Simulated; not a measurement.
**H_i (antibonding, by N) in Be3N2 (P6_3/mmc), charge −1**

One charge state (−1) of a hydrogen interstitial in Be3N2 (P6_3/mmc), run in a cell of 120 host atoms with 1 H put in.

Program: an electronic-structure code. Level of theory: plane-wave PAW DFT, PBEsol; relaxation and single points of a defect supercell at fixed charge in a uniform background. Results are calculated unless marked as measured.

## (1) The structure

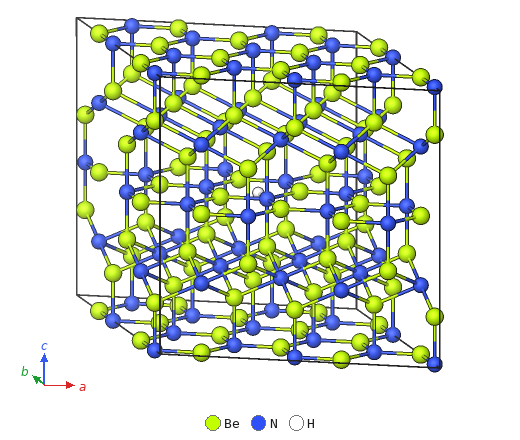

The cell as given, slightly off an axis (beryllium green, nitrogen blue, hydrogen white). Some periodic images of atoms are drawn too.

The cell holds 121 atoms: 72 Be, 48 N and 1 H. Cell: a = 9.829 Å, b = 9.829 Å, c = 9.710 Å, α = 90.0°, β = 90.0°, γ = 120.0°. It derives from Be3N2 (space group P6_3/mmc). Nearest the centre at fractional (0.500, 0.771, 0.750): H121 at 0.00 Å, N118 at 1.03 Å, Be107 at 1.43 Å, Be48 at 1.43 Å, Be97 at 1.96 Å, Be94 at 1.96 Å, N60 at 2.01 Å, N89 at 2.01 Å. The cell carries charge −1.

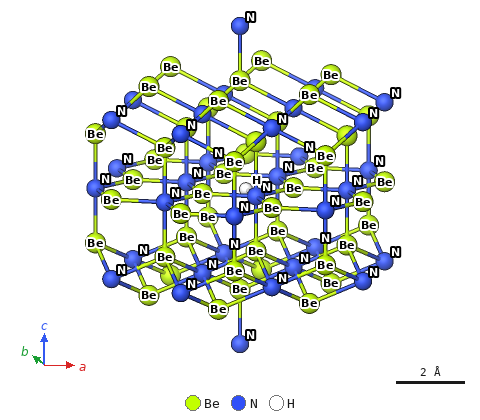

The atoms within 5 Å of the centre.

Known beforehand: the electronic dielectric constant, (4.54, 4.54, 5.47), and the static one, (11.71, 11.71, 32.82), from a response run on this crystal (DFPT, PBEsol) at that run's own cell.

The cell's shortest repeat is 9.7 Å.

## (2) Relaxation, PBEsol

Random displacements of about 0.05 Å break the site symmetry at the start, so that the relaxation can reach a distorted minimum if there is one. Forces are taken at one point at (¼, ¼, ¼). The cell holds 1 electron more than the neutral one, with a uniform background that keeps it neutral on the whole.

Contents of qm1.relax/input.yaml:

```yaml
crystal:
  lattice:
    - [4.25594168, 2.45716908, 0.0]
    - [-4.25594168, 2.45716908, 0.0]
    - [0.0, 0.0, 9.71005664]
  atoms:
    - { symbol: Be, position: [0.0, 0.66666667, 0.07824696] }
    - { symbol: Be, position: [0.33333333, 0.33333333, 0.07824696] }
    - { symbol: Be, position: [0.66666667, 0.0, 0.07824696] }
    - { symbol: Be, position: [0.0, 0.33333333, 0.57824696] }
    - { symbol: Be, position: [0.33333333, 0.0, 0.57824696] }
    - { symbol: Be, position: [0.66666667, 0.66666667, 0.57824696] }
    - { symbol: Be, position: [0.0, 0.33333333, 0.92175304] }
    - { symbol: Be, position: [0.33333333, 0.0, 0.92175304] }
    - { symbol: Be, position: [0.66666667, 0.66666667, 0.92175304] }
    - { symbol: Be, position: [0.0, 0.66666667, 0.42175304] }
    - { symbol: Be, position: [0.33333333, 0.33333333, 0.42175304] }
    - { symbol: Be, position: [0.66666667, 0.0, 0.42175304] }
    - { symbol: Be, position: [0.0, 0.0, 0.25] }
    - { symbol: Be, position: [0.33333333, 0.66666667, 0.25] }
    - { symbol: Be, position: [0.66666667, 0.33333333, 0.25] }
    - { symbol: Be, position: [0.0, 0.0, 0.75] }
    - { symbol: Be, position: [0.33333333, 0.66666667, 0.75] }
    - { symbol: Be, position: [0.66666667, 0.33333333, 0.75] }
    - { symbol: "N", position: [0.0, 0.0, 0.0] }
    - { symbol: "N", position: [0.33333333, 0.66666667, 0.0] }
    - { symbol: "N", position: [0.66666667, 0.33333333, 0.0] }
    - { symbol: "N", position: [0.0, 0.0, 0.5] }
    - { symbol: "N", position: [0.33333333, 0.66666667, 0.5] }
    - { symbol: "N", position: [0.66666667, 0.33333333, 0.5] }
    - { symbol: "N", position: [0.0, 0.66666667, 0.25] }
    - { symbol: "N", position: [0.33333333, 0.33333333, 0.25] }
    - { symbol: "N", position: [0.66666667, 0.0, 0.25] }
    - { symbol: "N", position: [0.0, 0.33333333, 0.75] }
    - { symbol: "N", position: [0.33333333, 0.0, 0.75] }
    - { symbol: "N", position: [0.66666667, 0.66666667, 0.75] }
  supercell: [2, 2, 1]
  defects: [{ interstitial: { symbol: H, position: [0.5, 0.7713, 0.75] } }]
total_charge: -1
basis:
  ecutwfc: 420
  xc_grid: 2
hamiltonian:
  xc: pbesol
kpoints:
  mp_grid: { grid: [1, 1, 1], shift: [0.25, 0.25, 0.25] }
scf:
  occupations: { method: fixed }
  max_iter: 100
output:
  forces: true
  charged_corrections:
    epsilon: [4.54, 4.54, 5.47]
    static_epsilon: [11.71, 11.71, 32.82]
relax:
  f_tol: 0.02
  max_steps: 80
  random_displacement: { amplitude: 0.05, seed: 8478 }
checkpoint:
  write: "../qm1.relax.run"
  compress: false
  write_wavefunctions: true
  write_every: 100000
```

Started as:

```sh
$ dft run input.yaml --threads 4 --pin off --max-ram 7536MiB --backend cpu --events-out ev --progress --plain --runs-dir out
```

Numbers of over 12 decimals in the logs are rounded to 6 here.

The log of the run:

```text
[... repeated set-up lines and file paths are left out, and long positions are rounded to six places ...]
Engine: dft, aarch64-unknown-linux-gnu
Pseudopotentials: kind: paw
Pseudopotential: Be, paw, valence charge 2, recommended cutoff 420 eV (normal), Be.paw
Pseudopotential: N, paw, valence charge 5, recommended cutoff 420 eV (normal), N.paw
Pseudopotential: H, paw, valence charge 1, recommended cutoff 420 eV (normal), H.paw
Functional definition: PBEsol
  exchange = pbesol_x
  correlation = pbesol_c
Crystal: 121 atoms, lattice volume = 812.349 Å³
Basis set: ecut = 420 eV, 15933 PW (Γ), exchange–correlation on 144×144×144 points (8 copies of the dense FFT grid, shifted against one another)
Bands: 314, of which v1, the nominal top of the filled ones, is band 193 counted from 1 (192 counted from 0)
Symmetry: 1 space group operations
k-points: 1
Non-local potential: Be, projectors of the file, l = 0: 2, l = 1: 2, l = 2: 1
Non-local potential: N, projectors of the file, l = 0: 2, l = 1: 2, l = 2: 1
Non-local potential: H, projectors of the file, l = 0: 2, l = 1: 1
PAW form: soft (Blöchl's): semilocal exchange-correlation on the pseudo side does not see the compensation charge
PAW frozen core: Be, regenerated for the run's functional, and the local potential with it (the file was generated under x = pbe(κ = 0.804, μ = 0.219515), c = pbe(β = 0.066725))
PAW frozen core: N, regenerated for the run's functional, and the local potential with it (the file was generated under x = pbe(κ = 0.804, μ = 0.219515), c = pbe(β = 0.066725))
PAW one-centre angular grid: Be, 110 points (default); XC on 64 Gauss nodes
PAW one-centre angular grid: N, 110 points (default); XC on 64 Gauss nodes
PAW one-centre angular grid: H, 110 points (default); XC on 64 Gauss nodes
Initial density: superposition of atomic densities (neutral atoms scaled as one to the charged cell's electrons: chi_scale 0, normalization atom), corrected by the library's trained network
Initial wavefunctions: pseudopotential atomic-orbital guess
Functional: x = pbesol(κ = 0.804, μ = 0.123457), c = pbesol(β = 0.046)
SCF iter   1: F=—  HF=-24802.875732 eV  |F-HF|=—  |Δ(HF+E_count)|=         —  Δρ=1.50e-2  dr2=2.03e0  ethr=1.77e-3  ⟨swp⟩=6.0  Hψ=1334  notcnv=0  defer=119
preconditioner: auto → Resta (q_TF=auto, 2.410 Å⁻¹)  ε∞=3.7  [insulator: Δε(μ)=0.036 eV  Ē_g=15.446 eV  n_scr=198 (ndim 8)  ℏωp=25.6 eV  f_vac=0.000  ε∞_Penn≈3.7]
SCF iter   2: F=—  HF=-24802.332715 eV  |F-HF|=—  |Δ(HF+E_count)|=   5.43e-1  Δρ=5.01e-3  dr2=3.81e-1  ethr=5.25e-4  ⟨swp⟩=2.0  Hψ=469  notcnv=0  defer=119
SCF iter   3: F=—  HF=-24802.350254 eV  |F-HF|=—  |Δ(HF+E_count)|=   1.75e-2  Δρ=4.51e-3  dr2=3.21e-1  ethr=9.88e-5  ⟨swp⟩=3.0  Hψ=399  notcnv=0  defer=119
SCF iter   4: F=—  HF=-24802.305841 eV  |F-HF|=—  |Δ(HF+E_count)|=   4.44e-2  Δρ=2.88e-3  dr2=1.28e-1  ethr=8.32e-5  ⟨swp⟩=2.0  Hψ=203  notcnv=0  defer=119
SCF iter   5: F=—  HF=-24802.336074 eV  |F-HF|=—  |Δ(HF+E_count)|=   3.02e-2  Δρ=4.69e-3  dr2=4.35e-1  ethr=3.31e-5  ⟨swp⟩=3.0  Hψ=399  notcnv=0  defer=119  recentre
SCF iter   6: F=—  HF=-24802.295484 eV  |F-HF|=—  |Δ(HF+E_count)|=   4.06e-2  Δρ=2.43e-3  dr2=1.09e-1  ethr=3.31e-5  ⟨swp⟩=2.0  Hψ=205  notcnv=0  defer=119
SCF iter   7: F=—  HF=-24802.295393 eV  |F-HF|=—  |Δ(HF+E_count)|=   9.13e-5  Δρ=2.72e-3  dr2=1.41e-1  ethr=2.82e-5  ⟨swp⟩=1.0  Hψ=202  notcnv=0  defer=114
SCF iter   8: F=—  HF=-24802.291480 eV  |F-HF|=—  |Δ(HF+E_count)|=   3.91e-3  Δρ=7.37e-4  dr2=7.79e-3  ethr=2.82e-5  ⟨swp⟩=1.0  Hψ=202  notcnv=0  defer=113
SCF iter   9: F=—  HF=-24802.293119 eV  |F-HF|=—  |Δ(HF+E_count)|=   1.64e-3  Δρ=2.57e-3  dr2=1.29e-1  ethr=2.02e-6  ⟨swp⟩=1.0  Hψ=314  notcnv=0  defer=115
SCF iter  10: F=—  HF=-24802.290864 eV  |F-HF|=—  |Δ(HF+E_count)|=   2.26e-3  Δρ=5.83e-4  dr2=5.87e-3  ethr=2.02e-6  ⟨swp⟩=1.0  Hψ=202  notcnv=0  defer=115
SCF iter  11: F=—  HF=-24802.291742 eV  |F-HF|=—  |Δ(HF+E_count)|=   8.77e-4  Δρ=2.41e-3  dr2=1.13e-1  ethr=1.52e-6  ⟨swp⟩=1.0  Hψ=202  notcnv=0  defer=116  recentre
SCF iter  12: F=—  HF=-24802.291681 eV  |F-HF|=—  |Δ(HF+E_count)|=   6.11e-5  Δρ=1.62e-3  dr2=4.86e-2  ethr=1.52e-6  ⟨swp⟩=2.0  Hψ=203  notcnv=0  defer=117
SCF iter  13: F=—  HF=-24802.290735 eV  |F-HF|=—  |Δ(HF+E_count)|=   9.45e-4  Δρ=1.93e-4  dr2=4.89e-4  ethr=1.52e-6  ⟨swp⟩=1.0  Hψ=202  notcnv=0  defer=115
SCF iter  14: F=—  HF=-24802.290671 eV  |F-HF|=—  |Δ(HF+E_count)|=   6.48e-5  Δρ=6.39e-5  dr2=4.10e-5  ethr=1.27e-7  ⟨swp⟩=2.0  Hψ=203  notcnv=0  defer=116
SCF iter  15: F=—  HF=-24802.290678 eV  |F-HF|=—  |Δ(HF+E_count)|=   7.47e-6  Δρ=2.50e-4  dr2=1.20e-3  ethr=1.06e-8  ⟨swp⟩=2.0  Hψ=332  notcnv=0  defer=116
SCF iter  16: F=—  HF=-24802.290663 eV  |F-HF|=—  |Δ(HF+E_count)|=   1.51e-5  Δρ=4.72e-5  dr2=3.76e-5  ethr=1.06e-8  ⟨swp⟩=2.0  Hψ=395  notcnv=0  defer=116
SCF iter  17: F=—  HF=-24802.290663 eV  |F-HF|=—  |Δ(HF+E_count)|=   5.14e-8  Δρ=4.26e-5  dr2=3.45e-5  ethr=9.73e-9  ⟨swp⟩=2.0  Hψ=203  notcnv=0  defer=117
SCF iter  18: F=-24802.290657 eV  HF=-24802.290662 eV  |F-HF|=5.15e-6  |Δ(HF+E_count)|=   8.43e-7  Δρ=2.00e-5  dr2=7.28e-6  ethr=2.59e-9  ⟨swp⟩=2.0  Hψ=713  notcnv=0
SCF 1 converged in 18 iterations: F = -24802.290657 eV  dr2 = 7.28e-6
  greatest PAW one-centre occupation: 0.799 electrons in one spin orbital (limit 2), on the N atom at site 117 (counted from 0), in its partial waves of l = 0
relax step   1: F+E_penalty+E_count = -24802.29065690 eV  Δ(F+E_penalty+E_count) = +0.000e0 eV  max|allowed force component| = 3.280e0 eV/Å  Δτ_max = 0.0000 Å  (18 SCF iters, dr2 threshold 1.00e-5 eV, accepted)
[... the SCF cycles and remarks between the steps are left out from here to the last step ...]
relax step   2: F+E_penalty+E_count = -24804.70842231 eV  Δ(F+E_penalty+E_count) = -2.418e0 eV  max|allowed force component| = 1.990e0 eV/Å  Δτ_max = 0.0830 Å  (6 SCF iters, dr2 threshold 1.00e-4 eV, accepted)
relax step   3: F+E_penalty+E_count = -24805.46055496 eV  Δ(F+E_penalty+E_count) = -7.521e-1 eV  max|allowed force component| = 7.304e0 eV/Å  Δτ_max = 0.1742 Å  (6 SCF iters, dr2 threshold 1.00e-4 eV, accepted)
relax step   4: F+E_penalty+E_count = -24806.01447679 eV  Δ(F+E_penalty+E_count) = -5.539e-1 eV  max|allowed force component| = 5.371e-1 eV/Å  Δτ_max = 0.0988 Å  (5 SCF iters, dr2 threshold 1.00e-4 eV, accepted)
relax step   5: F+E_penalty+E_count = -24805.89696999 eV  Δ(F+E_penalty+E_count) = +1.175e-1 eV  max|allowed force component| = 2.957e-1 eV/Å  Δτ_max = 0.2000 Å  (6 SCF iters, dr2 threshold 1.80e-5 eV, rejected (line search))
[...]
relax step  15: F+E_penalty+E_count = -24806.22591676 eV  Δ(F+E_penalty+E_count) = -2.733e-3 eV  max|allowed force component| = 3.748e-2 eV/Å  Δτ_max = 0.0190 Å  (5 SCF iters, dr2 threshold 1.35e-6 eV, accepted)
relax step  16: F+E_penalty+E_count = -24806.22985891 eV  Δ(F+E_penalty+E_count) = -3.942e-3 eV  max|allowed force component| = 1.044e-1 eV/Å  Δτ_max = 0.0444 Å  (6 SCF iters, dr2 threshold 4.23e-7 eV, accepted)
relax step  17: F+E_penalty+E_count = -24806.24269283 eV  Δ(F+E_penalty+E_count) = -1.283e-2 eV  max|allowed force component| = 2.491e-1 eV/Å  Δτ_max = 0.0565 Å  (5 SCF iters, dr2 threshold 3.28e-6 eV, accepted)
relax step  18: F+E_penalty+E_count = -24806.30582506 eV  Δ(F+E_penalty+E_count) = -6.313e-2 eV  max|allowed force component| = 7.846e-1 eV/Å  Δτ_max = 0.1145 Å  (6 SCF iters, dr2 threshold 6.20e-5 eV, accepted)
relax step  19: F+E_penalty+E_count = -24806.58142744 eV  Δ(F+E_penalty+E_count) = -2.756e-1 eV  max|allowed force component| = 1.984e0 eV/Å  Δτ_max = 0.1403 Å  (6 SCF iters, dr2 threshold 1.00e-4 eV, accepted)
relax step  20: F+E_penalty+E_count = -24807.41265587 eV  Δ(F+E_penalty+E_count) = -8.312e-1 eV  max|allowed force component| = 3.323e0 eV/Å  Δτ_max = 0.1937 Å  (6 SCF iters, dr2 threshold 1.00e-4 eV, accepted)
relax step  21: F+E_penalty+E_count = -24808.59964385 eV  Δ(F+E_penalty+E_count) = -1.187e0 eV  max|allowed force component| = 2.696e0 eV/Å  Δτ_max = 0.1949 Å  (5 SCF iters, dr2 threshold 1.00e-4 eV, accepted)
relax step  22: F+E_penalty+E_count = -24809.42257076 eV  Δ(F+E_penalty+E_count) = -8.229e-1 eV  max|allowed force component| = 1.438e0 eV/Å  Δτ_max = 0.1950 Å  (5 SCF iters, dr2 threshold 1.00e-4 eV, accepted)
relax step  23: F+E_penalty+E_count = -24809.93024607 eV  Δ(F+E_penalty+E_count) = -5.077e-1 eV  max|allowed force component| = 2.504e-1 eV/Å  Δτ_max = 0.2000 Å  (5 SCF iters, dr2 threshold 1.00e-4 eV, accepted)
relax step  24: F+E_penalty+E_count = -24809.99633479 eV  Δ(F+E_penalty+E_count) = -6.609e-2 eV  max|allowed force component| = 2.497e-1 eV/Å  Δτ_max = 0.2000 Å  (6 SCF iters, dr2 threshold 3.92e-6 eV, accepted)
relax step  25: F+E_penalty+E_count = -24810.02618756 eV  Δ(F+E_penalty+E_count) = -2.985e-2 eV  max|allowed force component| = 5.922e-2 eV/Å  Δτ_max = 0.0616 Å  (5 SCF iters, dr2 threshold 3.90e-6 eV, accepted)
SCF iter   1: F=—  HF=-24810.028552 eV  |F-HF|=—  |Δ(HF+E_count)|=         —  Δρ=5.13e-4  dr2=2.98e-3  ethr=7.18e-6  ⟨swp⟩=5.0  Hψ=584  notcnv=0  defer=119
SCF iter   2: F=—  HF=-24810.027843 eV  |F-HF|=—  |Δ(HF+E_count)|=   7.09e-4  Δρ=2.65e-4  dr2=6.97e-4  ethr=7.71e-7  ⟨swp⟩=1.0  Hψ=322  notcnv=0  defer=119
SCF iter   3: F=—  HF=-24810.027620 eV  |F-HF|=—  |Δ(HF+E_count)|=   2.23e-4  Δρ=7.60e-5  dr2=4.61e-5  ethr=1.81e-7  ⟨swp⟩=2.0  Hψ=347  notcnv=0  defer=112
SCF iter   4: F=—  HF=-24810.028064 eV  |F-HF|=—  |Δ(HF+E_count)|=   4.44e-4  Δρ=1.83e-5  dr2=2.57e-6  ethr=1.19e-8  ⟨swp⟩=2.0  Hψ=386  notcnv=0  defer=112
SCF iter   5: F=—  HF=-24810.028064 eV  |F-HF|=—  |Δ(HF+E_count)|=   5.44e-7  Δρ=4.61e-6  dr2=1.44e-7  ethr=6.65e-10  ⟨swp⟩=2.0  Hψ=345  notcnv=0  defer=112
SCF iter   6: F=-24810.028064 eV  HF=-24810.028064 eV  |F-HF|=8.97e-9  |Δ(HF+E_count)|=   1.86e-8  Δρ=1.83e-6  dr2=1.99e-8  ethr=2.59e-11  ⟨swp⟩=3.0  Hψ=704  notcnv=0
SCF 26 converged in 6 iterations: F = -24810.028064 eV  dr2 = 1.99e-8
relax step  26: F+E_penalty+E_count = -24810.02806362 eV  Δ(F+E_penalty+E_count) = -1.876e-3 eV  max|allowed force component| = 9.995e-3 eV/Å  Δτ_max = 0.0152 Å  (6 SCF iters, accepted)
NSCF: frozen V_eff on 1 k-points
the band table was solved once a step of the walk had ended and its energy, with any forces and stress, was formed, with the checks that follow a solve (1656 applications of the Hamiltonian). They found nothing against the state; [...]
SCF converged after 6 iterations
Free energy (F): -24810.028064 eV
Harris-Foulkes:  -24810.028064 eV  (|F-HF|=8.97e-9)
Internal energy: -24810.028064 eV  (E = F + TS)
E sigma→0 (E₀):  -24810.028064 eV
Fermi energy:    8.355249 eV
--- Per-component energies (eV) ---
  E_band       = 690.700338
  E_kinetic    = 8015.478360
  E_local      = -9723.136644  (includes V_loc(G=0)·N_el)
  E_nonlocal   = 2525.231517
  E_hartree    = 3091.371860
  E_xc         = -4359.995051
  E_vxc        = -5265.403823  (∫ρ·V_xc dr)
  E_paw        = -10023.159945  (= ΣΔE_a)
  E_vpaw       = -1044.216352  (= ΣTr[D̂ρ^β])
  E_aug_tail   = 0.003104  (compensation charges beyond the density's cutoff)
  E_ewald      = -14337.856262
  E_core_change = 2.034999  (= ΣΔE_core)
  E_smearing   = -0.000000  (= −TS)
  E_closure    = 0.000000  (closes the sum)
  E_deformation_potential = -18.724375  (in the stress; not in F)
  Σ components = -24810.028064   (vs F -24810.028064, Δ=0.00e0)
--- Forces (eV/Å), atoms counted from 1 ---
  atom   1  Be     0.00095428    -0.00084562     0.00234941
  atom   2  Be     0.00160220     0.00034550     0.00570437
  [... 33 atoms left out ...]
  atom  36  Be     0.00333506     0.00181060    -0.00296993
  [... 11 atoms left out ...]
  atom  48  Be    -0.00081479     0.00540711    -0.00092462
  [... 11 atoms left out ...]
  atom  60  N     -0.00951347    -0.00699624    -0.00024884
  [... 15 atoms left out ...]
  atom  76  Be     0.00548093    -0.00068814     0.00155820
  [... 12 atoms left out ...]
  atom  89  N      0.00052519     0.00999477    -0.00081522
  [... 4 atoms left out ...]
  atom  94  Be    -0.00446869     0.00284313    -0.00229201
  [... 2 atoms left out ...]
  atom  97  Be    -0.00080717     0.00257042    -0.00430114
  [... 9 atoms left out ...]
  atom 107  Be    -0.00422862    -0.00006743    -0.00004368
  [... 10 atoms left out ...]
  atom 118  N      0.00815220    -0.00603736    -0.00099510
  [... 2 atoms left out ...]
  atom 121  H     -0.00003527    -0.00089334    -0.00450458
  max |Σ_I F_I| component: 5.59e-5 eV/Å
--- Charged-cell corrections in eV (Makov–Payne, q = -1.000 e, ε = [11.710, 11.710, 32.820]) ---
  F (periodic)     = -24810.028064  (uncorrected; the corrections below are reported, never added to it)
  E_corr1          = +0.124288  (monopole, q²α_M/2ε̄L, of the cell on which ε is isotropic)
  F Makov-Payne    = -24809.903776  (F + E_corr1; no measured alignment; for a localised charge, not one spread in a band: unchecked)
  no potential alignment in this run, which stands beside a crystal: run the host's input off dft write-host-input, and read the two finished runs by dft place-levels (neither reads a slab, a wire or a sheet, whose cell leaves a vacuum)
--- Band table (eV) ---
  k-point 0: bands = ["-8.2063", "-7.9272", "-7.9150", "-7.8655", [... 306 left out ...] "19.5646", "19.6033", "19.6588", "19.6661"]
--- Relaxed structure (26 steps of the walk, 25 accepted, 0 SCFs on fresh bases) ---
  F+E_penalty+E_count = -24810.02806362 eV   max|allowed force component| = 9.995e-3 eV/Å
  atoms:
    - { symbol: Be, position: [-5.064563451656623e-5, 0.333137, 0.077057] }
    - { symbol: Be, position: [0.166742, 0.166155, 0.077254] }
    [... 33 atoms left out ...]
    - { symbol: Be, position: [0.325986, 0.832970, 0.574205] }
    [... 11 atoms left out ...]
    - { symbol: Be, position: [0.332960, 0.665894, 0.723874] }
    [... 11 atoms left out ...]
    - { symbol: N, position: [0.330483, 0.833017, 0.742506] }
    [... 15 atoms left out ...]
    - { symbol: Be, position: [0.500088, 0.000171, 0.723799] }
    [... 12 atoms left out ...]
    - { symbol: N, position: [0.669713, 0.002677, 0.742354] }
    [... 4 atoms left out ...]
    - { symbol: Be, position: [0.499990, 0.658870, 0.574162] }
    [... 2 atoms left out ...]
    - { symbol: Be, position: [0.500093, 0.696979, 0.911747] }
    [... 9 atoms left out ...]
    - { symbol: Be, position: [0.667184, 0.833027, 0.723771] }
    [... 10 atoms left out ...]
    - { symbol: N, position: [0.500055, 0.663392, 0.742471] }
    [... 2 atoms left out ...]
    - { symbol: H, position: [0.500332, 0.833203, 0.868669] }
```

Wall time 5 min (4 threads of Arm Neoverse V1, shared host); peak memory 1.7 GiB; 19 min of CPU time.

Step by step (22 of 26):

```tsv
step	energy less that of the first step (eV)	largest force component (eV/Å)
1	0.0000	3.2803
2	-2.4178	1.9897
3	-3.1699	7.3043
5	-3.6063	0.2957
6	-3.7785	0.1691
7	-3.8113	0.1107
8	-3.8222	0.5668
9	-3.8913	0.3047
11	-3.9257	0.1215
12	-3.9300	0.0807
13	-3.9319	0.0434
14	-3.9325	0.0683
15	-3.9353	0.0375
16	-3.9392	0.1044
18	-4.0152	0.7846
19	-4.2908	1.9837
20	-5.1220	3.3226
21	-6.3090	2.6955
22	-7.1319	1.4382
24	-7.7057	0.2497
25	-7.7355	0.0592
26	-7.7374	0.0100
```

Relaxation step 5 was tried and not accepted.

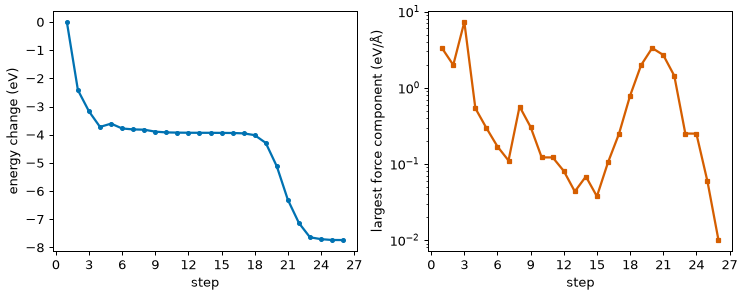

Energy and largest force along the relaxation.

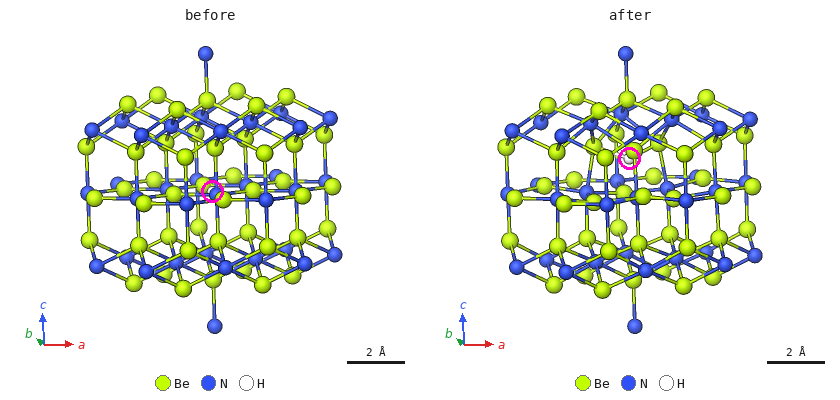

Before and after: the atoms that start within 5 Å of the centre. H121, which moves most, is ringed if it is among them.

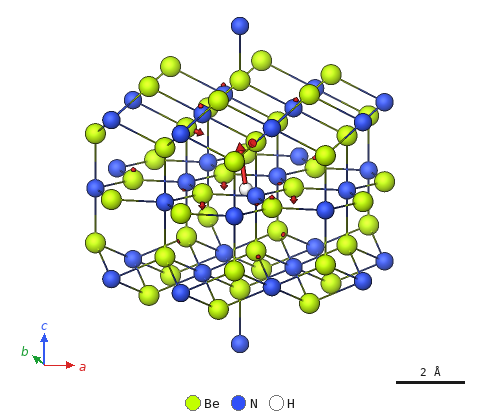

Displacements in the relaxation from the typed sites near the centre, scaled, the mean shift taken out; the longest in the cell stands for 1.30 Å.

The atoms that moved most (Å, from the sites as typed, ahead of the random displacement, the mean shift of all atoms taken out):

```tsv
atom	dx	dy	dz	length
H121	-0.523	0.304	1.150	1.300
Be39	0.266	0.149	-0.100	0.321
Be68	0.004	-0.299	-0.100	0.316
Be97	-0.256	0.148	-0.099	0.312
Be107	0.008	-0.001	-0.257	0.257
Be76	0.000	0.000	-0.256	0.256
Be48	0.005	-0.007	-0.256	0.256
Be45	0.004	-0.016	-0.156	0.156
```

The largest force component ends at 0.0100 eV/Å, within the tolerance of 0.02 eV/Å. The energy fell by 7.74 eV, counted from the randomly displaced start.

Neighbours of H121 at the end:

```tsv
atom	distance (Å)
Be39	1.401
Be97	1.402
Be68	1.403
N89	2.068
N118	2.069
N60	2.070
Be91	2.101
Be107	2.161
Be76	2.162
Be48	2.164
N110	2.195
N79	2.195
N51	2.197
```

(Continued in part 2 of 2.)

[Logs are printed without paths, hosts, clocks, repeated set-up lines and the standing remarks that a program may print on its own settings, such as how far it seeks lower states.]

[Hosts, paths, dates, database ids (printed as entryN), source tags and the programs' standing remarks are cut or masked in the printed files.]

[A defect's name tells the site on which it was built; relaxed atoms can leave that site.]

[For some hosts the program warned that the k-mesh of the response run may be too coarse for force constants and the static dielectric constant; such warnings are not shown here.]
